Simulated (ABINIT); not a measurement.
## What self-consistency adds to GW gaps

How far do iterated schemes move the gap beyond G0W0, and is the step the same for all crystals?

Gaps and energies not marked as measured are computed: ABINIT 10.8.3, plane waves, norm-conserving files.

## (1) Method

Loops that did not settle are left out of this table. Each loop was run until the gap settled to 0.01 to 0.02 eV. evGW0 updates the levels in G alone, evGW those in G and W, QSGW levels and orbitals. Where a scheme ran at other bands or cutoff, its change from its own G0W0 step is added to the G0W0 column.

One of the inputs, for K2PtC2 (P-3m1):

```
acell 3*1.0 Angstrom
rprim 
  5.138339320813 -0.000000000003 0.000000000000
  -2.569169660404 4.449932385090 0.000000000000
  0.000000000000 0.000000000000 5.194543300000
ntypat 3
znucl 19 78 6
natom 5
typat 1 1 2 3 3
xred 
  0.333333333333 0.666666666667 0.778237730000
  0.666666666667 0.333333333333 0.221762270000
  0.000000000000 0.000000000000 0.500000000000
  0.000000000000 0.000000000000 0.877886530000
  0.000000000000 0.000000000000 0.122113470000
pp_dirpath "pseudos"
pseudos "K.upf, Pt.upf, C.upf"
ecut 37
ngkpt 3 3 2
nshiftk 1
shiftk 0 0 0
kptopt 1
chksymbreak 0
istwfk *1
occopt 1
irdwfk 1
optdriver 4
nband 100
gwcalctyp 0
ecutsigx 37
symsigma 1
nkptgw 3
kptgw 
  0.0000000000 0.0000000000 0.5000000000
  0.3333333333 0.0000000000 0.5000000000
  0.0000000000 0.0000000000 0.0000000000
bdgw 
  21 24
  21 24
  21 24
ecuteps 3.9
irdscr 1
ppmodel 1
indata_prefix "in"
outdata_prefix "out"
tmpdata_prefix "tmp"
```

## (2) The crystals

```csv
crystal,space group,atoms,Å³/atom,start,mesh,bands,screening cutoff (eV)
K2PtC2 (P-3m1),P-3m1,5,23.8,LDA,3×3×2,100,106.1
HgS (P3_221),P3_221,6,27.6,PBE,3×3×2,157,103.4
Ag3SI (R3),R3,5,23.1,LDA,2×2×2,175,130.6
H6PbCNCl3 (Pm),Pm,12,16.2,PBEsol,2×2×2,167,103.4
KF (Pm-3m),Pm-3m,2,17.3,LDA,4×4×4,40,106.1
NiO2 (P-3m1),P-3m1,3,10.4,LDA,3×3×2,35,106.1
Be3N2 (R3m),R3m,5,6.8,LDA,6×6×6,74,130.6
```

## (3) Gaps on the mesh

In eV.

```csv
crystal,start,G0W0,evGW0,evGW
K2PtC2 (P-3m1),1.14,1.86,1.95,2.11
HgS (P3_221),1.68,2.73,2.85,3.08
Ag3SI (R3),0.52,1.17,1.25,1.38
H6PbCNCl3 (Pm),2.46,4.08,4.30,4.78
KF (Pm-3m),5.94,9.95,10.60,11.85
NiO2 (P-3m1),1.12,2.05,2.20,2.61
Be3N2 (R3m),2.73,4.20,4.42,4.75
```

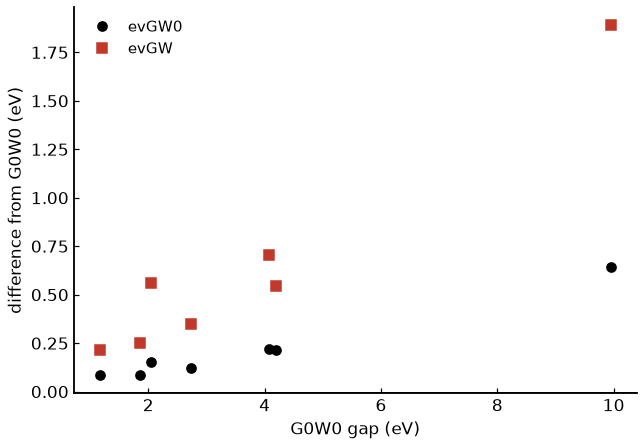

Each treatment against G0W0.

## (4) Differences

```csv
treatment,crystals,mean change from G0W0 (eV),least,most,mean change (% of the gap)
evGW0,7,+0.22,+0.08,+0.64,+6
evGW,7,+0.65,+0.22,+1.89,+17
```

## (5) Summary of results

| Property | Result |
| --- | --- |
| crystals | 7 |
| nearest to G0W0 | evGW0, +0.22 eV on average |
| farthest from G0W0 | evGW, +0.65 eV on average |

**Reading.** Against G0W0 the mean changes are +0.22 eV (evGW0) and +0.65 eV (evGW). Updating W usually weakens the screening, since the gap it sees is wider. Relative to its gap, NiO2 (P-3m1) responds most to evGW: +0.56 eV on 2.05 eV. For evGW0 the change grows with the gap (correlation 0.99). For evGW the change grows with the gap (correlation 0.97). Vertex terms are left out. For K2PtC2 and NiO2: with d states at the gap, one-shot GW leans hard on its start. For Ag3SI, H6PbCNCl3, HgS and K2PtC2: the many-body steps are scalar-relativistic: spin-orbit coupling is not in them. For K2PtC2 and NiO2: the runs have no spin polarisation. For a closed low-spin shell that is the natural state; where a d or f shell is open it is a constraint, and the gap is then not the crystal's own. In the updated screening the q = 0 part is built from Kohn-Sham bands under a rigid shift, the other q from the quasiparticle levels.

Measured cost of this study's runs, whether or not they are used above (ABINIT), on shared hosts:

| run | level | formula | atoms | k-mesh | cutoff | bands | screening cutoff | frequencies | hardware | runs | wall time |
| --- | --- | --- | --- | --- | --- | --- | --- | --- | --- | --- | --- |
| SCF | LDA | Be3N2; Ag3SI; K2PtC2 | 5 | 4×4×4 to 8×8×8 | 37 Ha to 39 Ha | – | – | – | 4 MPI ranks of Arm Neoverse V1 | 3 | 59 to 88 s each |
| bands | LDA | Be3N2; Ag3SI | 5 | – | 38 Ha to 39 Ha | – | – | – | 4 MPI ranks of Arm Neoverse V1 | 2 | 23 s to 2.4 min each |
| states at fixed density | LDA | Be3N2; Ag3SI; K2PtC2 | 5 | 2×2×2 to 6×6×6 | 37 Ha to 39 Ha | 82 to 191 | – | – | 4 MPI ranks of Arm Neoverse V1 | 3 | 75 s to 2.3 min each |
| screening | LDA | Be3N2; Ag3SI; K2PtC2 | 5 | 2×2×2 to 6×6×6 | 37 Ha to 39 Ha | 74 to 175 | 3.9 Ha to 4.8 Ha | plasmon pole | 4 MPI ranks of Arm Neoverse V1 | 3 | 47 s to 9.1 min each |
| G0W0 self-energy | LDA | Be3N2; Ag3SI; K2PtC2 | 5 | 2×2×2 to 6×6×6 | 37 Ha to 39 Ha | 74 to 175 | 3.9 Ha to 4.8 Ha | plasmon pole | 4 MPI ranks of Arm Neoverse V1 | 3 | 17 to 27 s each |
| evGW0 self-energy, one cycle | LDA | Be3N2; Ag3SI; K2PtC2 | 5 | 2×2×2 to 6×6×6 | 37 Ha to 39 Ha | 74 to 175 | 3.9 Ha to 4.8 Ha | plasmon pole | 4 MPI ranks of Arm Neoverse V1 | 10 | 1.7 to 22 min each |
| screening, one cycle | LDA | Be3N2; Ag3SI; K2PtC2 | 5 | 2×2×2 to 6×6×6 | 37 Ha to 39 Ha | 74 to 175 | 3.9 Ha to 4.8 Ha | plasmon pole | 4 MPI ranks of Arm Neoverse V1 | 18 | 12 s to 9.6 min each |
| evGW self-energy, one cycle | LDA | Be3N2; Ag3SI; K2PtC2 | 5 | 2×2×2 to 6×6×6 | 37 Ha to 39 Ha | 74 to 175 | 3.9 Ha to 4.8 Ha | plasmon pole | 4 MPI ranks of Arm Neoverse V1 | 9 | 1.7 to 22 min each |
| SCF | LDA | NiO2 | 3 | 9×9×4 | 45 Ha | – | – | – | 4 MPI ranks of Arm Neoverse N1 | 1 | 43 s |
| bands | LDA | NiO2 | 3 | – | 45 Ha | – | – | – | 4 MPI ranks of Arm Neoverse N1 | 1 | 31 s |
| states at fixed density | LDA | NiO2 | 3 | 3×3×2 | 45 Ha | 39 | – | – | 4 MPI ranks of Arm Neoverse N1 | 1 | 8.5 s |
| screening | LDA | NiO2 | 3 | 3×3×2 | 45 Ha | 35 | 3.9 Ha | plasmon pole | 4 MPI ranks of Arm Neoverse N1 | 1 | 6 s |
| G0W0 self-energy | LDA | NiO2 | 3 | 3×3×2 | 45 Ha | 35 | 3.9 Ha | plasmon pole | 4 MPI ranks of Arm Neoverse N1 | 1 | 4.7 s |
| evGW0 self-energy, one cycle | LDA | NiO2 | 3 | 3×3×2 | 45 Ha | 35 | 3.9 Ha | plasmon pole | 4 MPI ranks of Arm Neoverse N1 | 4 | 19 to 20 s each |
| screening, one cycle | LDA | NiO2 | 3 | 3×3×2 | 45 Ha | 35 | 3.9 Ha | plasmon pole | 4 MPI ranks of Arm Neoverse N1 | 6 | 4.2 to 4.8 s each |
| evGW self-energy, one cycle | LDA | NiO2 | 3 | 3×3×2 | 45 Ha | 35 | 3.9 Ha | plasmon pole | 4 MPI ranks of Arm Neoverse N1 | 3 | 18 to 19 s each |
| SCF | LDA | KF | 2 | 6×6×6 | 36 Ha | – | – | – | 4 MPI ranks of Arm Neoverse V2 | 1 | 5 s |
| bands | LDA | KF | 2 | – | 36 Ha | – | – | – | 4 MPI ranks of Arm Neoverse V2 | 1 | 6.4 s |
| states at fixed density | LDA | KF | 2 | 4×4×4 | 36 Ha | 44 | – | – | 4 MPI ranks of Arm Neoverse V2 | 1 | 5.5 s |
| screening | LDA | KF | 2 | 4×4×4 | 36 Ha | 40 | 3.9 Ha | plasmon pole | 4 MPI ranks of Arm Neoverse V2 | 1 | 5.5 s |
| G0W0 self-energy | LDA | KF | 2 | 4×4×4 | 36 Ha | 40 | 3.9 Ha | plasmon pole | 4 MPI ranks of Arm Neoverse V2 | 1 | 2.7 s |
| evGW0 self-energy, one cycle | LDA | KF | 2 | 4×4×4 | 36 Ha | 40 | 3.9 Ha | plasmon pole | 4 MPI ranks of Arm Neoverse V2 | 3 | 18 s each |
| screening, one cycle | LDA | KF | 2 | 4×4×4 | 36 Ha | 40 | 3.9 Ha | plasmon pole | 4 MPI ranks of Arm Neoverse V2 | 7 | 2.4 to 4.8 s each |
| evGW self-energy, one cycle | LDA | KF | 2 | 4×4×4 | 36 Ha | 40 | 3.9 Ha | plasmon pole | 4 MPI ranks of Arm Neoverse V2 | 3 | 18 s each |
| SCF | PBEsol | H6PbCNCl3 | 12 | 4×4×4 | 37 Ha | – | – | – | 8 MPI ranks of AMD EPYC 7B13 (Zen 3) | 1 | 2.2 min |
| bands | PBEsol | H6PbCNCl3 | 12 | – | 37 Ha | – | – | – | 8 MPI ranks of AMD EPYC 7B13 (Zen 3) | 1 | 71 s |
| states at fixed density | PBEsol | H6PbCNCl3 | 12 | 2×2×2 | 37 Ha | 183 | – | – | 8 MPI ranks of AMD EPYC 7B13 (Zen 3) | 1 | 3.2 min |
| screening | PBEsol | H6PbCNCl3 | 12 | 2×2×2 | 37 Ha | 167 | 3.8 Ha | plasmon pole | 8 MPI ranks of AMD EPYC 7B13 (Zen 3) | 1 | 92 s |
| G0W0 self-energy | PBEsol | H6PbCNCl3 | 12 | 2×2×2 | 37 Ha | 167 | 3.8 Ha | plasmon pole | 8 MPI ranks of AMD EPYC 7B13 (Zen 3) | 1 | 21 s |
| evGW0 self-energy, one cycle | PBEsol | H6PbCNCl3 | 12 | 2×2×2 | 37 Ha | 167 | 3.8 Ha | plasmon pole | 8 MPI ranks of AMD EPYC 7B13 (Zen 3) | 4 | 5.4 min each |
| screening, one cycle | PBEsol | H6PbCNCl3 | 12 | 2×2×2 | 37 Ha | 167 | 3.8 Ha | plasmon pole | 8 MPI ranks of AMD EPYC 7B13 (Zen 3) | 6 | 54 s to 1.7 min each |
| evGW self-energy, one cycle | PBEsol | H6PbCNCl3 | 12 | 2×2×2 | 37 Ha | 167 | 3.8 Ha | plasmon pole | 8 MPI ranks of AMD EPYC 7B13 (Zen 3) | 3 | 5.4 min each |
| SCF | PBE | HgS | 6 | 3×3×2 | 29 Ha | – | – | – | 4 MPI ranks of Arm Neoverse V1 | 1 | 50 s |
| bands | PBE | HgS | 6 | – | 29 Ha | – | – | – | 4 MPI ranks of Arm Neoverse V1 | 1 | 1.7 min |
| states at fixed density | PBE | HgS | 6 | 3×3×2 | 29 Ha | 171 | – | – | 4 MPI ranks of Arm Neoverse V1 | 1 | 2.3 min |
| screening | PBE | HgS | 6 | 3×3×2 | 29 Ha | 157 | 3.8 Ha | plasmon pole | 4 MPI ranks of Arm Neoverse V1 | 1 | 2.5 min |
| G0W0 self-energy | PBE | HgS | 6 | 3×3×2 | 29 Ha | 157 | 3.8 Ha | plasmon pole | 4 MPI ranks of Arm Neoverse V1 | 1 | 22 s |
| evGW0 self-energy, one cycle | PBE | HgS | 6 | 3×3×2 | 29 Ha | 157 | 3.8 Ha | plasmon pole | 4 MPI ranks of Arm Neoverse V1 | 4 | 10 min each |
| screening, one cycle | PBE | HgS | 6 | 3×3×2 | 29 Ha | 157 | 3.8 Ha | plasmon pole | 4 MPI ranks of Arm Neoverse V1 | 6 | 72 to 82 s each |
| evGW self-energy, one cycle | PBE | HgS | 6 | 3×3×2 | 29 Ha | 157 | 3.8 Ha | plasmon pole | 4 MPI ranks of Arm Neoverse V1 | 3 | 10 min each |

Each time is that of one step. Some steps read the files of earlier runs, which need not all be listed here.

[Logs are printed without paths, hosts, clocks, repeated set-up lines and the standing remarks that a program may print on its own settings, such as how far it seeks lower states.]

[Left out beforehand: crystals with runaway screening, known faults of the files or negative or very small gaps, and measured values struck by readers.]

[Hosts, paths, dates, database ids (printed as entryN), source tags and the programs' standing remarks are cut or masked in the printed files.]
